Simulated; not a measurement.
**SiPH₃+ (quartet): correlated methods under varied settings**

Aim: run SiPH₃+ (quartet) at one geometry under a spread of methods and options, and see what each costs and gives.

Program: an electronic-structure code, Gaussian basis. Level of theory: the settings change from run to run. These are calculated values, not measurements.

17 further runs of the same task are left out: 8 that didn't finish, 9 set aside as unsound or not needed. Runs told in other sessions of the task aren't counted.

## Step 1: The system

The geometry is a PBE0/def2-TZVP stationary point (not a proven minimum) of the parent state, kept for this charge and spin.

5 atoms, charge 1, spin multiplicity 4.

Atoms are counted from 1 here; the program's logs count them from 0.

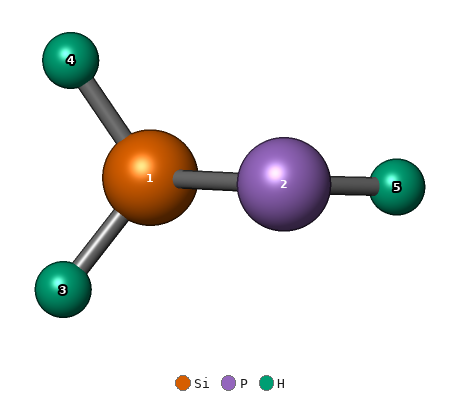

The structure; silicon orange, phosphorus purple, hydrogen teal; atoms are numbered from 1 in the order of the file.

## Step 2: NEVPT2(3,4)/cc-pVDZ

Contents of in.yaml:

```yaml
crystal:
  periodic: [false, false, false]
  atoms:
    - {symbol: Si, position_ang: [-0.115193, 0.000000, 1.136422]}
    - {symbol: P, position_ang: [0.110612, 0.000000, -1.097420]}
    - {symbol: H, position_ang: [0.548626, -1.206414, 1.714912]}
    - {symbol: H, position_ang: [0.548640, 1.206407, 1.714913]}
    - {symbol: H, position_ang: [-1.286574, 0.000008, -1.371929]}
basis:
  gaussian: {orbitals: cc-pVDZ, point_charges: [{charge: 0.50, position_ang: [3.333, 0.208, -0.553]}]}
total_charge: 1
magnetization: {spin_polarized: false, initial_magnetization: 3}
correlation: {method: sc_nevpt2, electrons: outside_noble_gas, active_space: {window: {electrons: 3, orbitals: 4}}}
accuracy: high
```

Launch:

```bash
> dft run in.yaml --threads 1 --pin off --events-out ev --progress --plain --max-ram 2393MiB
```

Standard output:

```text
Functional definition: HF
  name "HF"
  cite "Fock, Z. Phys. 61, 126 (1930) doi:10.1007/BF01340294"
  parent pbe
  exchange = exact_x
  correlation = 0
1130 factors; integrals over basis functions are off by at most 3.1e-9 eV
mean field evaluation 1: about -17167.8142 eV, gradient 9.8e0 eV
mean field evaluation 2: about -17167.8528 eV, gradient 9.8e0 eV
mean field evaluation 4: about -17169.0075 eV, gradient 1.2e0 eV
mean field evaluation 8: about -17169.0497 eV, gradient 1.3e-1 eV
mean field evaluation 16: about -17169.0506 eV, gradient 1.8e-8 eV
mean field -17169.05062912 eV, -630.9509730197 hartree, gradient 1.9e-8 eV, S^2 3.750000; 0 other end points of the search recorded, 0 dependent functions left out
reference -17169.05062912 eV, -630.9509730197 hartree; 17, 14 occupied and 34, 37 virtual orbitals, 1130 factors
state -17169.05062912 eV, -630.9509730196 hartree
state -17169.05062912 eV, -630.9509730196 hartree; corrected -17173.44164076 eV, -631.1123397209 hartree
WARN: 1 active orbitals are nearly empty or full. The corrections depend on them more than the energy does, and are more stable in an active space without them
Total energy: -17173.44164076 eV, -631.1123397209 hartree
```

Run time: 2.3 s. Hardware: 1 thread of Arm Neoverse V2, shared host.

From the report: 4 determinants; active occupations 1.00, 1.00, 1.00, 0.00. The report marks this result as in doubt.

## Step 3: NEVPT2(9,6)/cc-pVDZ

Contents of in.yaml:

```yaml
crystal:
  periodic: [false, false, false]
  atoms:
    - {symbol: Si, position_ang: [-0.115193, 0.000000, 1.136422]}
    - {symbol: P, position_ang: [0.110612, 0.000000, -1.097420]}
    - {symbol: H, position_ang: [0.548626, -1.206414, 1.714912]}
    - {symbol: H, position_ang: [0.548640, 1.206407, 1.714913]}
    - {symbol: H, position_ang: [-1.286574, 0.000008, -1.371929]}
basis:
  gaussian: {orbitals: cc-pVDZ}
total_charge: 1
magnetization: {spin_polarized: false, initial_magnetization: 3}
correlation: {method: sc_nevpt2, electrons: outside_noble_gas, active_space: {window: {electrons: 9, orbitals: 6}}}
```

Same command.

Standard output:

```text
Functional definition: HF
  name "HF"
  cite "Fock, Z. Phys. 61, 126 (1930) doi:10.1007/BF01340294"
  parent pbe
  exchange = exact_x
  correlation = 0
507 factors; integrals over basis functions are off by at most 1.1e-3 eV
mean field evaluation 1: about -17169.7708 eV, gradient 9.7e0 eV
mean field evaluation 2: about -17169.8067 eV, gradient 9.8e0 eV
mean field evaluation 4: about -17170.9659 eV, gradient 1.3e0 eV
mean field evaluation 8: about -17171.0079 eV, gradient 1.2e-1 eV
mean field evaluation 16: about -17171.0085 eV, gradient 1.8e-6 eV
mean field -17171.00850128 eV, -631.0229234945 hartree, gradient 1.8e-6 eV, S^2 3.750000; 0 other end points of the search recorded, 0 dependent functions left out
reference -17171.00850128 eV, -631.0229234945 hartree; 17, 14 occupied and 34, 37 virtual orbitals, 507 factors
state -17171.01124851 eV, -631.0230244533 hartree
state -17171.01124851 eV, -631.0230244533 hartree; corrected -17175.01839940 eV, -631.1702845325 hartree
WARN: 2 active orbitals are nearly empty or full. The corrections depend on them more than the energy does, and are more stable in an active space without them
Total energy: -17175.01839940 eV, -631.1702845325 hartree
```

Run time: 0.91 s. Hardware: 1 thread of Arm Neoverse V2, shared host.

From the report: 12 determinants; active occupations 2.00, 2.00, 2.00, 1.00, 1.00, 1.00. The report marks this result as in doubt.

## Step 4: BCCD(T) on UHF/6-31G

in.yaml, as its differences from that of step 3:

```diff
@@ -9,5 +9,5 @@
 basis:
-  gaussian: {orbitals: cc-pVDZ}
+  gaussian: {orbitals: 6-31G}
 total_charge: 1
-magnetization: {spin_polarized: false, initial_magnetization: 3}
-correlation: {method: sc_nevpt2, electrons: outside_noble_gas, active_space: {window: {electrons: 9, orbitals: 6}}}
+magnetization: {spin_polarized: true, initial_magnetization: 3}
+correlation: {method: bccd_t, electrons: valence}
```

The command is unchanged.

Standard output:

```text
Functional definition: HF
  name "HF"
  cite "Fock, Z. Phys. 61, 126 (1930) doi:10.1007/BF01340294"
  parent pbe
  exchange = exact_x
  correlation = 0
376 factors; integrals over basis functions are off by at most 2.5e-4 eV
mean field evaluation 1: about -17167.2902 eV, gradient 7.1e0 eV
mean field evaluation 2: about -17167.2981 eV, gradient 7.1e0 eV
mean field evaluation 4: about -17168.1894 eV, gradient 1.0e0 eV
mean field evaluation 8: about -17168.2450 eV, gradient 1.0e-3 eV
mean field evaluation 16: about -17168.1782 eV, gradient 1.0e0 eV
mean field evaluation 32: about -17165.2323 eV, gradient 9.5e-4 eV
mean field evaluation 64: about -17165.5305 eV, gradient 1.4e0 eV
mean field -17168.24523554 eV, -630.9213753517 hartree, gradient 2.5e-6 eV, S^2 3.760801; 2 other end points of the search recorded, 0 dependent functions left out
determinant -17168.24523554 eV, -630.9213753517 hartree, with singles and doubles -17170.95596955 eV, -631.0209929888 hartree
determinant -17165.52182740 eV, -630.8212919483 hartree, with singles and doubles -17168.42348298 eV, -630.9279258243 hartree
determinant -17165.23227962 eV, -630.8106512638 hartree, with singles and doubles -17168.21866757 eV, -630.9203989965 hartree
10 core orbitals not correlated: weight in the atoms' cores, before any rotation towards them, 1.000 or more for the frozen orbitals, at most 0.000 for the correlated occupied ones
reference -17168.24523554 eV, -630.9213753517 hartree; 7, 4 occupied and 15, 18 virtual orbitals, 376 factors
second order -1.94142263 eV of doubles, -0.00000000 eV of singles
cycle   1  -2.70981548 eV  change    9.2e-4 eV  update   2.5e-3
cycle   2  -2.70891290 eV  change    9.0e-4 eV  update   1.1e-3
cycle   3  -2.70874171 eV  change    1.7e-4 eV  update   6.5e-4
cycle   4  -2.70896892 eV  change   -2.3e-4 eV  update   2.8e-4
cycle   5  -2.70904315 eV  change   -7.4e-5 eV  update   1.5e-4
cycle   6  -2.70903374 eV  change    9.4e-6 eV  update   7.3e-5
cycle   7  -2.70902518 eV  change    8.6e-6 eV  update   2.9e-5
cycle   8  -2.70901700 eV  change    8.2e-6 eV  update   1.2e-5
cycle   9  -2.70901154 eV  change    5.5e-6 eV  update   4.6e-6
perturbative correction -0.04421829 eV, -0.0016249921 hartree
Total energy: -17170.99846537 eV, -631.0225546815 hartree
```

It took 1.8 s on 1 thread of Arm Neoverse V2, shared host.

From the report: ⟨S²⟩ of the determinant 3.761 (pure quartet: 3.75); correlation -2.7532 eV; largest double amplitude 0.06.

## Step 5: CCSDT/6-31G

in.yaml, as its differences from that of step 4:

```diff
@@ -12,2 +12,4 @@
 magnetization: {spin_polarized: true, initial_magnetization: 3}
-correlation: {method: bccd_t, electrons: valence}
+hamiltonian: {xc: {name: PBE0}}
+correlation: {method: ccsdt, electrons: outside_noble_gas}
+scf: {lower_state_search: light}
```

The command is unchanged.

Standard output:

```text
Functional definition: PBE0
  name "PBE0"
  cite "Adamo & Barone, J. Chem. Phys. 110, 6158 (1999) doi:10.1063/1.478522"
  cite "Perdew, Burke & Ernzerhof, Phys. Rev. Lett. 77, 3865 (1996) doi:10.1103/PhysRevLett.77.3865"
  parent pbe
  parameter a = 0.25
  parameter kappa = 0.804
  parameter beta = 0.06672455060314922
  exchange = (1 - a)*pbe_x(kappa = kappa, mu = beta*pi^2/3) + a*exact_x
  correlation = pbe_c(beta = beta)
679 factors; integrals over basis functions are off by at most 1.2e-7 eV
mean field evaluation 1: about -17193.1041 eV, gradient 5.2e0 eV
mean field evaluation 2: about -17193.2067 eV, gradient 5.0e0 eV
mean field evaluation 4: about -17193.4799 eV, gradient 4.5e-1 eV
mean field evaluation 8: about -17193.4837 eV, gradient 2.3e-2 eV
mean field evaluation 16: about -17193.4837 eV, gradient 1.3e-5 eV
mean field -17193.48370031 eV, -631.8488718246 hartree, gradient 3.6e-6 eV, S^2 3.753209; 0 other end points of the search recorded, 0 dependent functions left out
10 core orbitals not correlated: weight in the atoms' cores, before any rotation towards them, 1.000 or more for the frozen orbitals, at most 0.000 for the correlated occupied ones
reference -17167.94794909 eV, -630.9104502762 hartree; 7, 4 occupied and 15, 18 virtual orbitals, 679 factors
second order -2.07656069 eV of doubles, -0.15582902 eV of singles
cycle   1  -2.69758024 eV  change   -4.7e-1 eV  update   6.2e-2
cycle   2  -2.96199279 eV  change   -2.6e-1 eV  update   2.8e-2
cycle   3  -2.99268017 eV  change   -3.1e-2 eV  update   9.7e-3
cycle   4  -3.00251021 eV  change   -9.8e-3 eV  update   5.0e-3
cycle   5  -3.00369464 eV  change   -1.2e-3 eV  update   2.1e-3
cycle   6  -3.00347387 eV  change    2.2e-4 eV  update   9.9e-4
cycle   7  -3.00360672 eV  change   -1.3e-4 eV  update   5.0e-4
cycle   8  -3.00373154 eV  change   -1.2e-4 eV  update   2.6e-4
cycle   9  -3.00366016 eV  change    7.1e-5 eV  update   1.6e-4
cycle  10  -3.00360658 eV  change    5.4e-5 eV  update   6.4e-5
cycle  11  -3.00360742 eV  change   -8.3e-7 eV  update   3.2e-5
cycle  12  -3.00360857 eV  change   -1.2e-6 eV  update   1.3e-5
cycle  13  -3.00361233 eV  change   -3.8e-6 eV  update   6.6e-6
cycle  14  -3.00360863 eV  change    3.7e-6 eV  update   2.9e-6
cycle  15  -3.00360610 eV  change    2.5e-6 eV  update   1.3e-6
cycle  16  -3.00360525 eV  change    8.5e-7 eV  update   6.1e-7
Total energy: -17170.95155435 eV, -631.0208307334 hartree
```

It took 2.7 s on 1 thread of Arm Neoverse V2, shared host.

From the report: ⟨S²⟩ of the determinant 3.753 (pure quartet: 3.75); correlation -3.0036 eV; T1 0.021; largest double amplitude 0.06. The orbitals are Kohn-Sham ones, so correlation energy and T1 don't compare with those on Hartree-Fock orbitals.

## Step 6: BCCD(T) on ROHF/def2-SVP

in.yaml, as its differences from that of step 5:

```diff
@@ -9,7 +9,6 @@
 basis:
-  gaussian: {orbitals: 6-31G}
+  gaussian: {orbitals: def2-SVP}
 total_charge: 1
-magnetization: {spin_polarized: true, initial_magnetization: 3}
-hamiltonian: {xc: {name: PBE0}}
-correlation: {method: ccsdt, electrons: outside_noble_gas}
-scf: {lower_state_search: light}
+magnetization: {spin_polarized: false, initial_magnetization: 3}
+correlation: {method: bccd_t, electrons: valence}
+output: {forces: true}
```

The command is unchanged.

Standard output:

```text
Functional definition: HF
  name "HF"
  cite "Fock, Z. Phys. 61, 126 (1930) doi:10.1007/BF01340294"
  parent pbe
  exchange = exact_x
  correlation = 0
483 factors; integrals over basis functions are off by at most 1.3e-3 eV
mean field evaluation 1: about -17164.3435 eV, gradient 9.9e0 eV
mean field evaluation 2: about -17164.3448 eV, gradient 9.9e0 eV
mean field evaluation 4: about -17165.4621 eV, gradient 1.3e0 eV
mean field evaluation 8: about -17165.4980 eV, gradient 8.2e-3 eV
mean field evaluation 16: about -17165.4938 eV, gradient 2.7e-1 eV
mean field evaluation 32: about -17157.2872 eV, gradient 5.3e0 eV
mean field evaluation 64: about -17162.9105 eV, gradient 9.5e-4 eV
mean field -17165.49797749 eV, -630.8204154802 hartree, gradient 6.0e-6 eV, S^2 3.750000; 2 other end points of the search recorded, 0 dependent functions left out
determinant -17165.49797749 eV, -630.8204154802 hartree, with singles and doubles -17170.94914565 eV, -631.0207422151 hartree
determinant -17162.91054395 eV, -630.7253290515 hartree, with singles and doubles -17168.76854672 eV, -630.9406066826 hartree
determinant -17162.52305731 eV, -630.7110891801 hartree, with singles and doubles -17168.54539960 eV, -630.9324061773 hartree
10 core orbitals not correlated: weight in the atoms' cores, before any rotation towards them, 1.000 or more for the frozen orbitals, at most 0.000 for the correlated occupied ones
reference -17165.49797749 eV, -630.8204154802 hartree; 7, 4 occupied and 34, 37 virtual orbitals, 483 factors
second order -4.27517674 eV of doubles, -0.07585840 eV of singles
cycle   1  -5.45329584 eV  change   -2.1e-3 eV  update   8.4e-3
cycle   2  -5.45040289 eV  change    2.9e-3 eV  update   3.6e-3
cycle   3  -5.44934034 eV  change    1.1e-3 eV  update   2.6e-3
cycle   4  -5.44998349 eV  change   -6.4e-4 eV  update   1.7e-3
cycle   5  -5.45023663 eV  change   -2.5e-4 eV  update   8.6e-4
cycle   6  -5.45014895 eV  change    8.8e-5 eV  update   3.3e-4
cycle   7  -5.45025807 eV  change   -1.1e-4 eV  update   1.1e-4
cycle   8  -5.45027840 eV  change   -2.0e-5 eV  update   4.2e-5
cycle   9  -5.45026867 eV  change    9.7e-6 eV  update   1.5e-5
cycle  10  -5.45026545 eV  change    3.2e-6 eV  update   5.8e-6
cycle  11  -5.45026565 eV  change   -1.9e-7 eV  update   2.4e-6
cycle  12  -5.45026634 eV  change   -6.9e-7 eV  update   9.2e-7
perturbative correction -0.15236338 eV, -0.0055992510 hartree
the calculation of the forces begins
mean field evaluation 96: about -17165.4980 eV, gradient 6.0e-6 eV
Total energy: -17171.10060721 eV, -631.0263083248 hartree
Atom 0 at    -0.115193     0.000000     1.136422 Å, force     0.631907    -0.000005     2.723736 eV/Å
Atom 1 at     0.110612     0.000000    -1.097420 Å, force    -0.395012     0.000003    -0.987927 eV/Å
Atom 2 at     0.548626    -1.206414     1.714912 Å, force    -0.221626    -0.179120    -0.463667 eV/Å
Atom 3 at     0.548640     1.206407     1.714913 Å, force    -0.221624     0.179123    -0.463667 eV/Å
Atom 4 at    -1.286574     0.000008    -1.371929 Å, force     0.206355    -0.000001    -0.808476 eV/Å
Dipole moment:    -0.064586     0.000000    -0.237442 e Å
```

Wall time 6 s (1 thread of Arm Neoverse V2, shared host).

From the report: correlation -5.6026 eV; largest double amplitude 0.04.

(Continued in part 2 of 2.)
